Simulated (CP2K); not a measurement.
System: SiRu (space group Pm-3m).

Computed with CP2K 2026.2: DFT in Gaussian orbitals with a plane-wave density, no spin polarisation; energies at scaled volumes of the given cell, shape and fractions fixed, counted from the fit's minimum, third-order Birch-Murnaghan fit. All runs: no spin polarisation.

k mesh 9×9×9; occupations Fermi–Dirac; density cutoff 6123 eV.

Settings that differ: PBEsol: potentials GTH-PBE-with-UZH-TZVP-basis, smearing width 0.05 eV; LDA: potentials GTH-PADE-with-UZH-TZVP-basis, smearing width 0.1 eV.

Describe the result: the pressure against volume, with one curve for each functional. The cases: PBEsol; LDA.

The fitted equilibrium volumes, smallest first, are LDA 12.160, PBEsol 12.487 Å³/atom. The fitted bulk moduli, smallest first, are PBEsol 275.3, LDA 298.2 GPa. For PBEsol, the pressure falls from 22.07 GPa at volume 11.66 Å³/atom to −12.57 GPa at 13.14 Å³/atom, and changes sign near 12.49 Å³/atom. For LDA, the pressure falls from 13.92 GPa at volume 11.66 Å³/atom to −19.37 GPa at 13.14 Å³/atom, and changes sign near 12.16 Å³/atom.

PBEsol:
| volume (Å³/atom) | pressure (GPa) |
| --- | --- |
| 11.66 | 22.07 |
| 11.90 | 14.66 |
| 12.15 | 7.97 |
| 12.40 | 1.96 |
| 12.65 | −3.43 |
| 12.89 | −8.25 |
| 13.14 | −12.57 |

LDA:
| volume (Å³/atom) | pressure (GPa) |
| --- | --- |
| 11.66 | 13.92 |
| 11.90 | 6.71 |
| 12.15 | 0.25 |
| 12.40 | −5.54 |
| 12.65 | −10.70 |
| 12.89 | −15.30 |
| 13.14 | −19.37 |

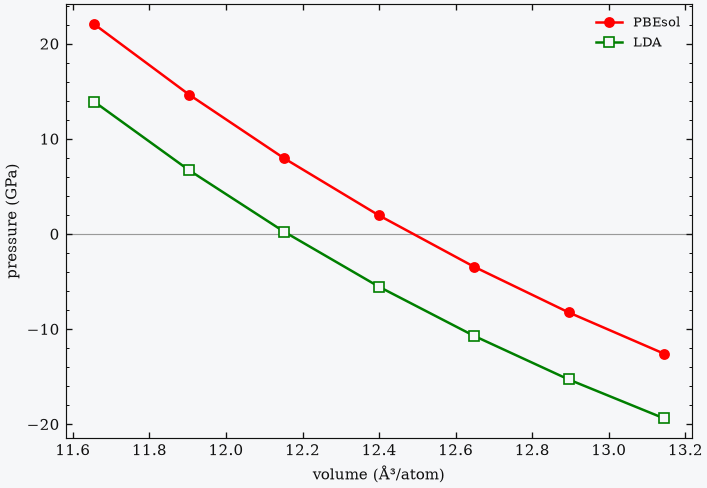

Wall time of the runs with 2 atoms in the input: LDA equation of state, 5.8 min; PBEsol equation of state, 6.6 min. They ran on one thread of AMD EPYC 7R43 (Zen 3). The times give a sense of scale, and aren't a controlled comparison. The hosts were shared with other jobs.
